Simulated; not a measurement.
# Si$_{2}$H$_{7}$OF$_{3}$: single-point calculation

The run: single-point calculation of Si$_{2}$H$_{7}$OF$_{3}$. Method and program: RKS PBE0-D4/def2-TZVPP.

The geometry is a transition state. The reaction was set up to form Si1–O7, H6–F9 and Si2–H8 and to break Si1–Si2, H6–O7 and H8–F9 (atoms counted from 1 in the order of the input); sticks are drawn by distance alone. The geometry comes from this level: PBE0-D4/def2-TZVP.

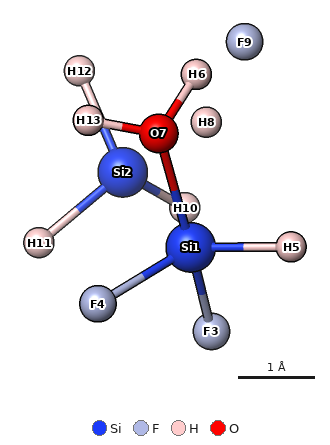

**Figure 1.** The input geometry (ball-and-stick view, seen at an oblique angle; atoms are numbered from 1 in the order of the input).

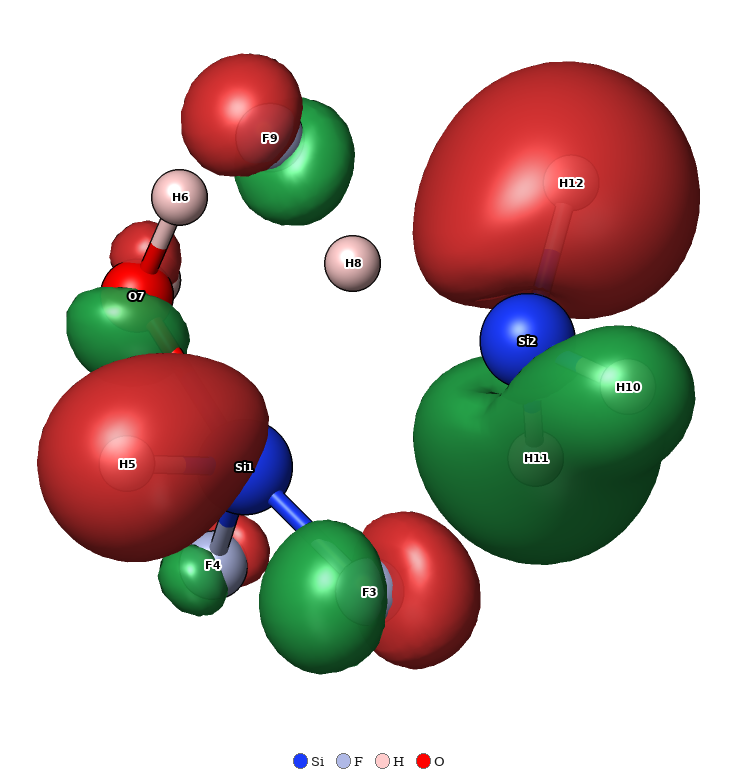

**Figure 2.** The HOMO−1 at ±0.1 Å⁻³ᐟ² (green and red are the two phases), seen face on. It lies mainly on Si2 (25 %), H12 (20 %), F3 (10 %) and H11 (10 %). Its energy is −10.03 eV.

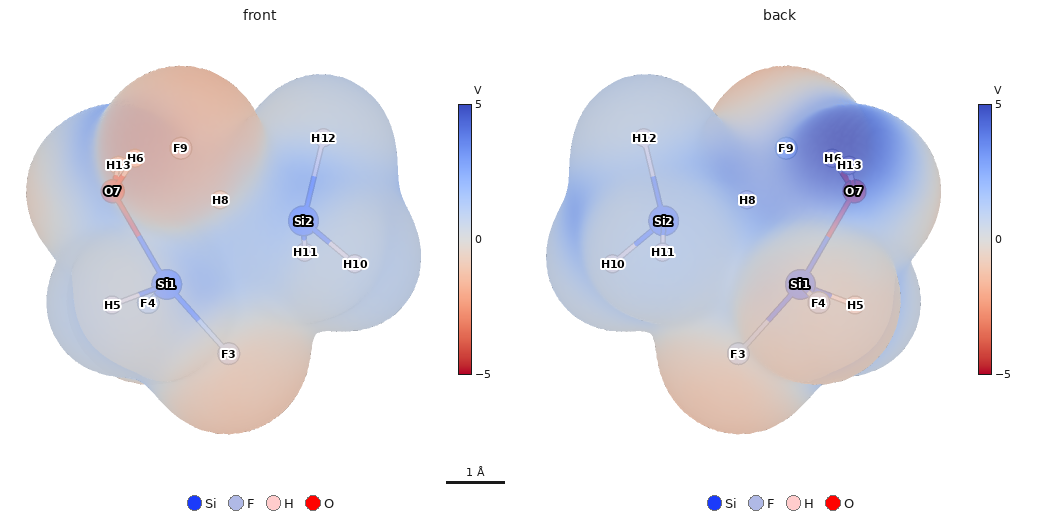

**Figure 3.** The electrostatic potential painted on the density surface at 0.004 e/bohr³, seen at a tilt and from behind; red is negative and blue positive. A positive charge is drawn to the negative regions and a negative charge to the positive ones.

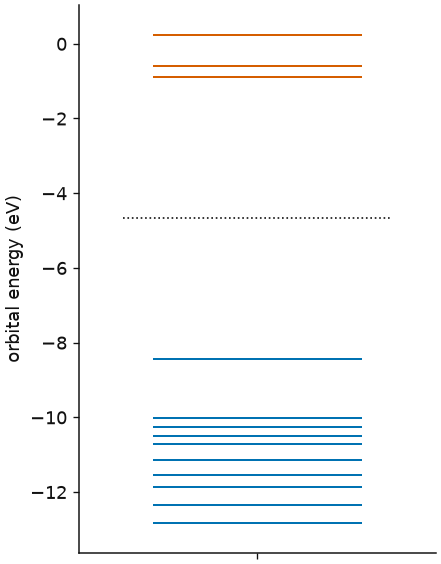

**Figure 4.** Orbital energies near the frontier; the dotted line parts filled from empty levels, and levels within 0.02 eV of each other stand side by side. Highest filled −8.44 eV, lowest empty −0.89 eV, 7.55 eV apart.

These pictures come from the run below.

## Input file
```yaml
crystal:
  periodic: [false, false, false]
  atoms:
    - {symbol: Si, position_ang: [-1.166000, 0.203794, -0.209188]}
    - {symbol: Si, position_ang: [1.124187, -0.920264, -0.799042]}
    - {symbol: F, position_ang: [-1.485597, -1.007732, -1.250891]}
    - {symbol: F, position_ang: [-1.368124, 1.404744, -1.245591]}
    - {symbol: H, position_ang: [-2.182503, -0.104787, 0.801592]}
    - {symbol: H, position_ang: [0.110925, 0.805943, 1.662359]}
    - {symbol: O, position_ang: [-0.439000, 1.458194, 0.990567]}
    - {symbol: H, position_ang: [0.393347, -0.576544, 0.747457]}
    - {symbol: F, position_ang: [0.577685, -0.335170, 2.006995]}
    - {symbol: H, position_ang: [0.940243, -2.365059, -1.037417]}
    - {symbol: H, position_ang: [0.925560, -0.111771, -2.028924]}
    - {symbol: H, position_ang: [2.468816, -0.611335, -0.249907]}
    - {symbol: H, position_ang: [0.100262, 2.159986, 0.611990]}
basis:
  gaussian: {orbitals: def2-TZVPP}
hamiltonian: {xc: pbe0, dispersion: d4}
output: {orbitals: {seedname: orbitals}}
```

Launch command:
```bash
dft run in.yaml --threads 4 --pin off --events-out ev --progress --plain --max-ram 46080MiB --backend cuda --devices 0, --max-vram 37GiB
```

## The program's output
```
Functional definition: PBE0
  name "PBE0"
  cite "Adamo & Barone, J. Chem. Phys. 110, 6158 (1999) doi:10.1063/1.478522"
  cite "Perdew, Burke & Ernzerhof, Phys. Rev. Lett. 77, 3865 (1996) doi:10.1103/PhysRevLett.77.3865"
  parent pbe
  parameter a = 0.25
  parameter kappa = 0.804
  parameter beta = 0.06672455060314922
  exchange = (1 - a)*pbe_x(kappa = kappa, mu = beta*pi^2/3) + a*exact_x
  correlation = pbe_c(beta = beta)
1614 factors; their error is unknown
mean field evaluation 1: about -26051.6242 eV, gradient 6.6e1 eV
mean field evaluation 2: about -26043.8390 eV, gradient 9.8e1 eV
mean field evaluation 4: about -26057.6279 eV, gradient 4.1e0 eV
mean field evaluation 8: about -26057.6554 eV, gradient 1.0e-1 eV
mean field evaluation 16: about -26057.7209 eV, gradient 1.9e-4 eV
mean field -26057.72087915 eV, -957.6035797510 hartree, gradient 8.4e-5 eV, S^2 0.000000; 0 other end points of the search recorded, 0 dependent functions left out
reference -26057.72091240 eV, -957.6035809729 hartree; 35, 35 occupied and 271, 271 virtual orbitals, 1614 factors
Total energy: -26057.96005441 eV, -957.6123692797 hartree
```

## Key numbers

| quantity | value |
| --- | --- |
| outcome | converged |
| total energy | −26057.9601 eV |
| mean-field energy | −26057.7209 eV |
| dispersion energy | −0.2391 eV |
| SCF solution under orbital rotations | stable |
| HOMO | −8.44 eV |
| LUMO | −0.89 eV |
| hardware | 4 CPU threads and a GPU, shared host |
| wall time | 1.4 s (CPU time 2.2 s) |
| peak memory | 0.87 GiB |

Hardware: one NVIDIA H100 GPU, with 4 threads of AMD EPYC 7R13. The machine and GPU were shared, and the program was a development build.
